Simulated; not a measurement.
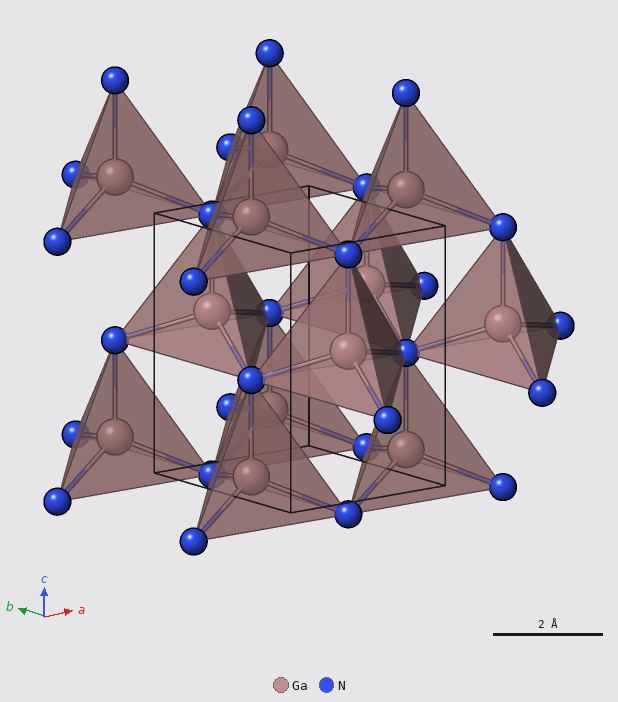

Fig. 1: The input geometry (polyhedral view of the cell of the calculation, repeated 2 × 2 × 1, seen at an oblique angle; polyhedra are completed across the faces of the cell).

# Single-point calculation of GaN

System: GaN (P6₃mc, 4 atoms in the cell).
Method: DFT, r2SCAN, plane waves, PAW, no spin polarisation.

The structure derives from a Materials Project entry.

### The input
```yaml
crystal:
  lattice:
    - [3.1194349692, 0.0, 0.0]
    - [-1.5597174846, 2.7015099288, 0.0]
    - [0.0, 0.0, 5.2332845173]
  atoms:
    - { symbol: Ga, position: [0.6666666667, 0.3333333333, 0.5016746301] }
    - { symbol: Ga, position: [0.3333333333, 0.6666666667, 1.0016746301] }
    - { symbol: "N", position: [0.6666666667, 0.3333333333, 0.8733253699] }
    - { symbol: "N", position: [0.3333333333, 0.6666666667, 0.3733253699] }
basis:
  ecutwfc: 500
kpoints:
  mp_grid: { grid: [12, 12, 6], shift: [0.5, 0.5, 0.5] }
hamiltonian:
  xc: r2scan
scf:
  occupations: { method: gaussian, width: 0.02 }
output:
  forces: true
  eigenvalues: true
  stress: true
```

Run on 1 thread of AMD EPYC (Zen 3), 64 GiB of memory available, shared host.

Command:
```bash
dft run input.yaml --threads 1 --pin off --max-ram 2560MiB --backend cpu --events-out ev --progress --plain --runs-dir out
```

### Output
```
Warning: crystal.symmetry: narrowed to the stabiliser of the k-point mesh — unitary ops 12 → 4; excluded 8 operations that carry a point of the 12×12×6 mesh (shift [0.5, 0.5, 0.5]) off the mesh (the run samples exactly the mesh kpoints.mp_grid names, as under crystal.symmetry.detect: false, and its converged state has the mesh's symmetry, not the crystal's; ε∞, the Born charges and the force constants of a linear response (`dielectric:` by the response, `phonons.method: dfpt`) are averaged over those of the crystal's operations that the state keeps within a tolerance, where `mesh_tensors`, `unaveraged_element` or `gamma_mean_max_change_ev_ang2` stands beside them; a row that `dielectric.field_direction` solves alone is averaged likewise, with nothing beside; a Γ-centred mesh of equal divisions is mapped onto itself by every operation and keeps the whole group, as does a half-shifted one under kpoints.further_shifts: images)
Engine: dft, x86_64-unknown-linux-gnu
Pseudopotentials: kind: paw
Pseudopotential: Ga, paw, valence charge 13, recommended cutoff 500 eV (meta_gga), Ga.paw
Pseudopotential: N, paw, valence charge 5, recommended cutoff 500 eV (meta_gga), N.paw
Functional definition: r2SCAN
  parameter k0 = 0.174
  parameter k1 = 0.065
  parameter a1 = 4.9479
  exchange = r2scan_x(k0 = k0, k1 = k1, a1 = a1)
  correlation = r2scan_c
Crystal: 4 atoms, lattice volume = 44.102 Å³
Basis set: ecut = 500 eV, 1123 PW (Γ), exchange–correlation on 96×96×160 points (64 copies of the dense FFT grid, shifted against one another)
Bands: 22, of which v1, the nominal top of the filled ones, is band 18 counted from 1 (17 counted from 0)
Symmetry: 4 space group operations
k-points: 126 of 864 (time reversal used)
Non-local potential: Ga, projectors of the file, l = 0: 2, l = 1: 2, l = 2: 3, l = 3: 1
Non-local potential: N, projectors of the file, l = 0: 2, l = 1: 2, l = 2: 1
PAW form: soft (Blöchl's): semilocal exchange-correlation on the pseudo side does not see the compensation charge
PAW frozen core: Ga, regenerated for the run's functional (the file was generated under x = pbe(κ = 0.804, μ = 0.2195149727645171), c = pbe(β = 0.06672455060314922))
PAW frozen core: N, regenerated for the run's functional (the file was generated under x = pbe(κ = 0.804, μ = 0.2195149727645171), c = pbe(β = 0.06672455060314922))
PAW one-centre angular grid: Ga, 590 points (default); XC on 160 Gauss nodes
PAW one-centre angular grid: N, 302 points (default); XC on 160 Gauss nodes
Initial density: superposition of atomic densities (neutral atoms: chi_scale 0, normalization atom), corrected by the library's trained network
Initial wavefunctions: pseudopotential atomic-orbital guess
Functional: x = r2scan, c = r2scan; τ floored in thin density (d = 2e-4 eV/Å³)
SCF iter   1: F=—  HF=-8352.652283 eV  |F-HF|=—  |Δ(HF+E_count)|=         —  Δρ=1.26e-2  dr2=2.69e-2  dr2_τ=2.11e-1  ethr=1.77e-3  ⟨swp⟩=5.6  Hψ=11880  notcnv=0
preconditioner: auto → Resta (q_TF=auto, 2.638 Å⁻¹)  ε∞=4.5  [insulator: Δε(μ)=2.775 eV  Ē_g=17.870 eV  σ=0.020 eV  W_gap=1.00  n_scr=22 (ndim 8)  ℏωp=33.5 eV  f_vac=0.004  D(μ)=0.00/eV (n_scr^D=0)  ε∞_Penn≈4.5]
SCF iter   2: F=—  HF=-8352.721662 eV  |F-HF|=—  |Δ(HF+E_count)|=   6.94e-2  Δρ=5.97e-3  dr2=9.65e-3  dr2_τ=3.34e-4  ethr=7.46e-5  ⟨swp⟩=3.0  Hψ=6951  notcnv=0
SCF iter   3: F=—  HF=-8352.721061 eV  |F-HF|=—  |Δ(HF+E_count)|=   6.01e-4  Δρ=3.78e-3  dr2=2.74e-3  dr2_τ=8.70e-5  ethr=2.68e-5  ⟨swp⟩=3.0  Hψ=5316  notcnv=0
SCF iter   4: F=—  HF=-8352.721086 eV  |F-HF|=—  |Δ(HF+E_count)|=   2.58e-5  Δρ=7.32e-4  dr2=1.53e-4  dr2_τ=1.05e-5  ethr=7.60e-6  ⟨swp⟩=2.0  Hψ=3272  notcnv=0
SCF iter   5: F=—  HF=-8352.721078 eV  |F-HF|=—  |Δ(HF+E_count)|=   8.19e-6  Δρ=1.59e-4  dr2=6.40e-6  dr2_τ=9.09e-7  ethr=4.25e-7  ⟨swp⟩=2.0  Hψ=5007  notcnv=0
SCF iter   6: F=—  HF=-8352.721081 eV  |F-HF|=—  |Δ(HF+E_count)|=   2.40e-6  Δρ=6.99e-5  dr2=2.27e-6  dr2_τ=1.10e-7  ethr=1.78e-8  ⟨swp⟩=3.0  Hψ=5040  notcnv=0
SCF iter   7: F=-8352.721080 eV  HF=-8352.721080 eV  |F-HF|=2.75e-8  |Δ(HF+E_count)|=   3.05e-7  Δρ=1.43e-5  dr2=8.52e-8  dr2_τ=5.95e-10  ethr=2.78e-10  ⟨swp⟩=3.0  Hψ=11329  notcnv=0
SCF 1 converged in 7 iterations: F = -8352.721080 eV  dr2 = 8.52e-8
  greatest PAW one-centre occupation: 0.995 electrons in one spin orbital (limit 2), on the Ga atom at site 0 (counted from 0), in its partial waves of l = 2
SCF converged after 7 iterations
Free energy (F): -8352.721080 eV
Harris-Foulkes:  -8352.721080 eV  (|F-HF|=2.75e-8)
Internal energy: -8352.721080 eV  (E = F + TS)
E sigma→0 (E₀):  -8352.721080 eV
Fermi energy:    11.400572 eV
--- Per-component energies (eV) ---
  E_band       = -14.483705
  E_kinetic    = 497.010758
  E_local      = -3853.706327  (includes V_loc(G=0)·N_el)
  E_nonlocal   = 953.099123
  E_hartree    = 1783.101357
  E_xc         = -244.571269
  E_vxc        = -288.679472  (∫ρ·V_xc dr)
  E_paw        = -4274.456645  (= ΣΔE_a)
  E_vpaw       = -904.135978  (= ΣTr[D̂ρ^β])
  E_aug_tail   = -0.000045  (compensation charges beyond the density's cutoff)
  E_vtau       = 15.733981  (kinetic-family band-sum trace: ∫τ·v_τ [+ j·A + Jᵃ·Aᵃ] dr)
  E_ewald      = -3211.832763
  E_core_change = -1.365269  (= ΣΔE_core)
  E_smearing   = -0.000000  (= −TS)
  E_closure    = -0.000000  (closes the sum)
  Σ components = -8352.721080   (vs F -8352.721080, Δ=0.00e0)
--- Forces (eV/Å), atoms counted from 1 ---
  atom   1  Ga     0.00000475    -0.00000274    -0.00009788
  atom   2  Ga    -0.00000475     0.00000274    -0.00009788
  atom   3  N      0.00000650    -0.00000375     0.00005141
  atom   4  N     -0.00000650     0.00000375     0.00005141
  max |Σ_I F_I| component: 9.29e-5 eV/Å
--- Stress (GPa, compression-positive) ---
        9.699130       0.000029       0.000000
        0.000029       9.699163       0.000000
        0.000000       0.000000       0.000880
  P = ⅓ Tr σ = 6.4664 GPa (64.664 kbar)
--- Band table (eV; the first three rows and the last of 126) ---
  k-point 0: bands = ["-7.0397", "-6.0603", "-3.9585", "-3.9347", "-3.9268", "-3.8702", "-3.8644", "-3.6314", "-3.6278", "-3.5441", "-3.5316", "-2.5334", "2.6452", "8.6321", "8.8864", "9.3292", "9.7656", "9.9547", "13.0447", "15.7077", "19.6985", "20.5775"]
  k-point 1: bands = ["-6.8877", "-6.1567", "-3.9362", "-3.9286", "-3.8922", "-3.8825", "-3.8759", "-3.6121", "-3.6121", "-3.5576", "-3.5417", "-2.9523", "3.5638", "8.1294", "8.7770", "9.0340", "9.6335", "9.8057", "13.9448", "15.7283", "19.3210", "20.1182"]
  k-point 2: bands = ["-6.6307", "-6.3575", "-3.9201", "-3.9156", "-3.9014", "-3.8968", "-3.7562", "-3.5973", "-3.5855", "-3.5741", "-3.5606", "-3.4001", "4.9849", "6.5838", "9.0358", "9.2595", "9.3621", "9.5541", "14.9347", "15.5644", "19.0173", "19.2870"]
  k-point 125: bands = ["-5.9372", "-5.8744", "-3.8878", "-3.8533", "-3.7714", "-3.7190", "-3.6349", "-3.5941", "-3.5309", "-3.5230", "-2.3881", "-2.2232", "3.0621", "3.3950", "7.3452", "7.7843", "8.0640", "8.2328", "14.6467", "15.2780", "18.4152", "18.7936"]
```

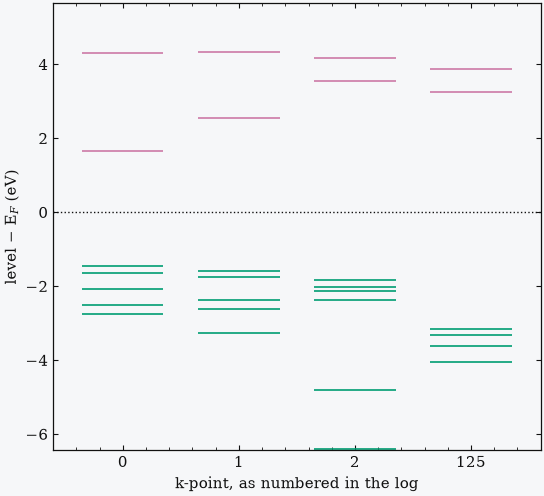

Fig. 2: Kohn–Sham levels near the Fermi level (dotted) at the few k-points that the log prints; levels within 0.02 eV of each other stand side by side. Among these points the highest filled and lowest empty levels are 3.09 eV apart; the gap on the full mesh, 2.81 eV, has an edge at a point that isn't printed.

### Key numbers

| quantity | value |
| --- | --- |
| outcome | converged |
| space group (tolerance 0.01 Å) | P6₃mc (186) |
| electrons treated | 36 |
| free energy | −8352.7211 eV |
| Fermi energy | 11.401 eV |
| gap on the k-point mesh | 2.81 eV |
| pressure | 6.47 GPa |
| largest force (length of the vector) | under 0.001 eV/Å |
| wall time | 17 s |
| peak memory | 0.58 GiB |

### Notes

Settings chosen away from the usual ones: kpoints.mp_grid.shift set to [0.5, 0.5, 0.5]. Warnings of the run: the k-point mesh lowers the symmetry that the run can use.
